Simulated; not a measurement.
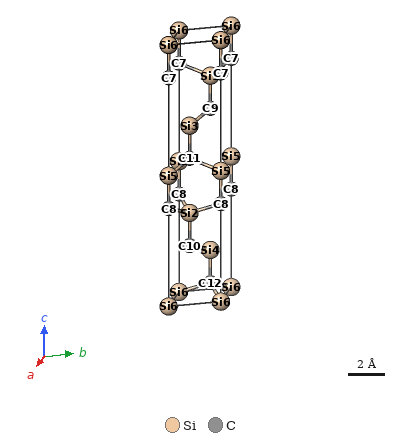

*The structure as given in the input (ball-and-stick view of the cell of the calculation, seen slightly off an axis; atoms are numbered from 1 in the order of the input).*

Near neighbours in the crystal (not all of them lie inside the picture): Si has 4 C at 1.88 to 1.89 Å; C has 4 Si at 1.88 to 1.89 Å.

**SiC: single-point calculation**

System: SiC (P6₃mc, 12 atoms in the cell).
Method: DFT PBE, scalar-relativistic, plane waves, PAW, no spin polarisation.

The structure derives from a Materials Project entry. Figures and captions count atoms from 1; the log counts them from 0 in places.

Input file:
```yaml
crystal:
  lattice:
    - [3.07662101, 0.0, 0.0]
    - [-1.53831051, 2.66443195, 0.0]
    - [0.0, 0.0, 15.09808432]
  atoms:
    - { symbol: Si, position: [0.33333333, 0.66666667, 0.83298615] }
    - { symbol: Si, position: [0.66666667, 0.33333333, 0.33298615] }
    - { symbol: Si, position: [0.66666667, 0.33333333, 0.6665006] }
    - { symbol: Si, position: [0.33333333, 0.66666667, 0.1665006] }
    - { symbol: Si, position: [0.0, 0.0, 0.49972942] }
    - { symbol: Si, position: [0.0, 0.0, 0.99972942] }
    - { symbol: C, position: [0.0, 0.0, 0.87436641] }
    - { symbol: C, position: [0.0, 0.0, 0.37436641] }
    - { symbol: C, position: [0.33333333, 0.66666667, 0.70799678] }
    - { symbol: C, position: [0.66666667, 0.33333333, 0.20799678] }
    - { symbol: C, position: [0.66666667, 0.33333333, 0.54152164] }
    - { symbol: C, position: [0.33333333, 0.66666667, 0.04152164] }
basis:
  ecutwfc: 420
kpoints:
  mp_grid: { grid: [6, 6, 2] }
hamiltonian:
  xc: pbe
scf:
  occupations: { method: gaussian, width: 0.1 }
output:
  forces: true
  stress: true
  eigenvalues: true
```

Launched with:
```bash
dft run input.yaml --threads 8 --pin off --max-ram 20480MiB --backend cpu --events-out ev --progress --plain --runs-dir out
```

Output:
```
Engine: dft, x86_64-unknown-linux-gnu
Pseudopotentials: kind: paw
Pseudopotential: Si, paw, valence charge 4, recommended cutoff 420 eV (normal), Si.paw
Pseudopotential: C, paw, valence charge 4, recommended cutoff 420 eV (normal), C.paw
Functional definition: PBE
  parameter kappa = 0.804
  parameter beta = 0.06672455060314922
  exchange = pbe_x(kappa = kappa, mu = beta*pi^2/3)
  correlation = pbe_c(beta = beta)
Crystal: 12 atoms, lattice volume = 123.766 Å³
Basis set: ecut = 420 eV, 2415 PW (Γ), exchange–correlation on 48×48×216 points (8 copies of the dense FFT grid, shifted against one another)
Bands: 36, of which v1, the nominal top of the filled ones, is band 24 counted from 1 (23 counted from 0)
Symmetry: 12 space group operations
Space group: P63mc (ITA 186), of the structure as read, at distance tolerance 5.0e-5 Å
k-points: 14 of 72
Non-local potential: Si, projectors of the file, l = 0: 2, l = 1: 2, l = 2: 2
Non-local potential: C, projectors of the file, l = 0: 2, l = 1: 2, l = 2: 1
PAW form: soft (Blöchl's): semilocal exchange-correlation on the pseudo side does not see the compensation charge
PAW one-centre angular grid: Si, 110 points (default); XC on 64 Gauss nodes
PAW one-centre angular grid: C, 110 points (default); XC on 64 Gauss nodes
Initial density: superposition of atomic densities (neutral atoms: chi_scale 0, normalization atom), corrected by the library's trained network
Initial wavefunctions: pseudopotential atomic-orbital guess
Functional: x = pbe(κ = 0.804, μ = 0.2195149727645171), c = pbe(β = 0.06672455060314922)
SCF iter   1: F=—  HF=-5322.910000 eV  |F-HF|=—  |Δ(HF+E_count)|=         —  Δρ=2.46e-3  dr2=7.50e-3  ethr=1.77e-3  ⟨swp⟩=6.9  Hψ=2643  notcnv=0  defer=8
preconditioner: auto → none  [insulator: Δε(μ)=2.000 eV  Ē_g=11.973 eV  σ=0.100 eV  W_gap=1.00  n_scr=10 (ndim 8)  ℏωp=23.1 eV  f_vac=0.000  D(μ)=0.00/eV (n_scr^D=0)  ε∞_Penn≈4.7]
SCF iter   2: F=—  HF=-5322.910097 eV  |F-HF|=—  |Δ(HF+E_count)|=   9.62e-5  Δρ=7.21e-4  dr2=2.65e-4  ethr=1.56e-5  ⟨swp⟩=2.3  Hψ=931  notcnv=0  defer=8
SCF iter   3: F=—  HF=-5322.910399 eV  |F-HF|=—  |Δ(HF+E_count)|=   3.02e-4  Δρ=2.96e-4  dr2=4.15e-5  ethr=5.53e-7  ⟨swp⟩=2.4  Hψ=758  notcnv=0
automatic band count: iteration 3 solves 33 bands in place of 36: the levels show a gap, and the empty bands left out lie too high to hold charge; the band table lists the bands solved (type scf.n_extra_bands for more)
SCF iter   4: F=—  HF=-5322.910470 eV  |F-HF|=—  |Δ(HF+E_count)|=   7.12e-5  Δρ=3.93e-5  dr2=4.40e-6  ethr=8.64e-8  ⟨swp⟩=2.0  Hψ=732  notcnv=0
SCF iter   5: F=—  HF=-5322.910470 eV  |F-HF|=—  |Δ(HF+E_count)|=   1.37e-7  Δρ=1.38e-5  dr2=1.60e-7  ethr=9.16e-9  ⟨swp⟩=2.1  Hψ=651  notcnv=0
SCF iter   6: F=-5322.910470 eV  HF=-5322.910470 eV  |F-HF|=3.37e-9  |Δ(HF+E_count)|=   2.56e-7  Δρ=2.83e-6  dr2=7.68e-9  ethr=2.08e-10  ⟨swp⟩=8.8  Hψ=2136  notcnv=0
SCF 1 converged in 6 iterations: F = -5322.910470 eV  dr2 = 7.68e-9
  greatest PAW one-centre occupation: 0.646 electrons in one spin orbital (limit 2), on the C atom at site 7 (counted from 0), in its partial waves of l = 0
SCF converged after 6 iterations
Free energy (F): -5322.910470 eV
Harris-Foulkes:  -5322.910470 eV  (|F-HF|=3.37e-9)
Internal energy: -5322.910470 eV  (E = F + TS)
E sigma→0 (E₀):  -5322.910470 eV
Fermi energy:    10.579397 eV
--- Per-component energies (eV) ---
  E_band       = 173.775888
  E_kinetic    = 815.558803
  E_local      = -627.112976  (includes V_loc(G=0)·N_el)
  E_nonlocal   = 311.225795
  E_hartree    = 193.113062
  E_xc         = -633.409256
  E_vxc        = -656.733981  (∫ρ·V_xc dr)
  E_paw        = -3672.637909  (= ΣΔE_a)
  E_vpaw       = -55.387791  (= ΣTr[D̂ρ^β])
  E_aug_tail   = 0.000083  (compensation charges beyond the density's cutoff)
  E_ewald      = -1709.648072
  E_smearing   = -0.000000  (= −TS)
  E_closure    = -0.000000  (closes the sum)
  Σ components = -5322.910470   (vs F -5322.910470, Δ=0.00e0)
--- Forces (eV/Å), atoms counted from 1 ---
  atom   1  Si    -0.00000000    -0.00000000     0.00733047
  atom   2  Si     0.00000000     0.00000000     0.00733047
  atom   3  Si     0.00000000    -0.00000000     0.00526454
  atom   4  Si    -0.00000000     0.00000000     0.00526454
  atom   5  Si     0.00000000    -0.00000000    -0.00462136
  atom   6  Si    -0.00000000     0.00000000    -0.00462136
  atom   7  C      0.00000000     0.00000000     0.00075941
  atom   8  C     -0.00000000    -0.00000000     0.00075941
  atom   9  C     -0.00000000     0.00000000    -0.00353371
  atom  10  C      0.00000000    -0.00000000    -0.00353371
  atom  11  C     -0.00000000     0.00000000    -0.00522543
  atom  12  C      0.00000000    -0.00000000    -0.00522543
  max |Σ_I F_I| component: 5.22e-5 eV/Å
--- Stress (GPa, compression-positive) ---
        4.016247      -0.000000      -0.000000
       -0.000000       4.016247      -0.000000
       -0.000000       0.000000       3.765888
  P = ⅓ Tr σ = 3.9328 GPa (39.328 kbar)
--- Band table (eV; the first three rows and the last of 14) ---
  k-point 0: bands = ["-5.9145", "-5.3921", "-5.3556", "-3.8582", "-3.8283", "-2.3366", "0.9629", "3.3133", "3.3529", "7.1368", "7.1650", "8.4221", "8.4221", "8.6090", "8.6090", "8.7179", "8.7179", "9.1857", "9.1857", "9.2674", "9.2674", "9.5325", "9.5688", "9.5688", "14.7689", "14.9385", "15.3489", "15.8579", "15.8892", "16.2585", "16.5028", "16.5028", "16.7357"]
  k-point 1: bands = ["-5.7785", "-5.7785", "-4.7157", "-4.7157", "-2.8820", "-2.8820", "1.7278", "1.7278", "5.2222", "5.2222", "8.4813", "8.4813", "8.4813", "8.4813", "8.8019", "8.8019", "8.9311", "8.9311", "8.9311", "8.9311", "9.4730", "9.4730", "9.4730", "9.4730", "14.8355", "14.8355", "15.5803", "15.5803", "16.2474", "16.2474", "16.5964", "16.5964", "16.5964"]
  k-point 2: bands = ["-5.4335", "-4.9188", "-4.8805", "-3.4103", "-3.3796", "-1.9387", "1.3967", "3.5871", "3.6265", "6.2446", "6.3962", "6.4945", "7.0059", "7.0597", "7.6752", "7.7927", "7.9392", "7.9879", "8.0415", "8.2419", "8.8048", "8.8457", "9.2282", "9.3333", "14.3034", "14.6882", "14.7820", "15.4640", "15.9489", "16.3717", "16.7322", "16.8589", "17.0752"]
  k-point 13: bands = ["-1.3628", "-1.3628", "-1.2287", "-1.2287", "-1.1880", "-1.1880", "2.1010", "2.1010", "2.2656", "2.2656", "2.6614", "2.6614", "3.7682", "3.7682", "4.3055", "4.3055", "4.7210", "4.7210", "6.5144", "6.5144", "6.9283", "6.9283", "7.3060", "7.3060", "13.2381", "13.2381", "13.9159", "13.9159", "15.0552", "15.0552", "16.9353", "16.9353", "18.1773"]
```

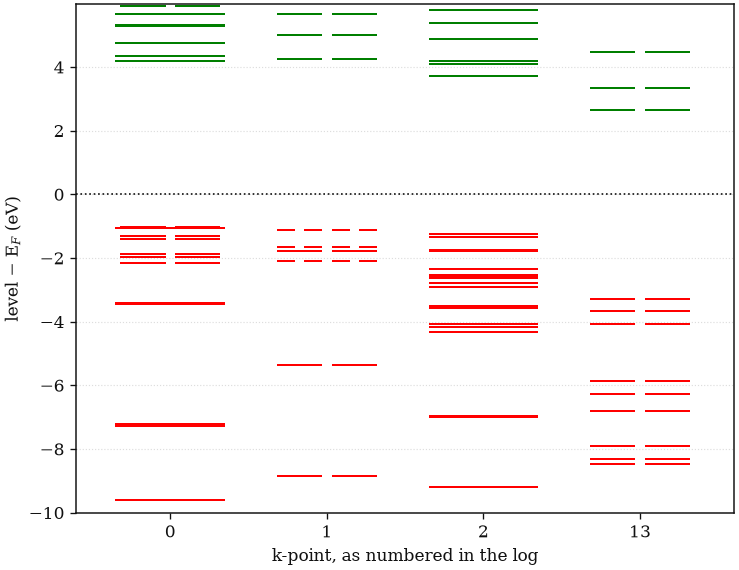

*Kohn–Sham levels near the Fermi level (dotted) at the few k-points that the log prints; levels within 0.02 eV of each other stand side by side.*

Among these points the highest filled and lowest empty levels are 3.67 eV apart; the gap on the full mesh, 2.02 eV, has an edge at a point that isn't printed.

Summary:

```json
{"quantity": "outcome", "value": "converged"}
{"quantity": "space group (tolerance 0.01 Å)", "value": "P6₃mc (186)"}
{"quantity": "electrons treated", "value": "48"}
{"quantity": "free energy", "value": "−5322.9105 eV"}
{"quantity": "Fermi energy", "value": "10.579 eV"}
{"quantity": "gap on the k-point mesh", "value": "2.02 eV"}
{"quantity": "pressure", "value": "3.93 GPa"}
{"quantity": "largest force (length of the vector)", "value": "0.007 eV/Å"}
{"quantity": "hardware", "value": "8 threads of AMD EPYC (Zen 3), 189 GiB of memory available, shared host"}
{"quantity": "wall time", "value": "1.9 s (CPU time 11 s)"}
{"quantity": "peak memory", "value": "0.49 GiB"}
```
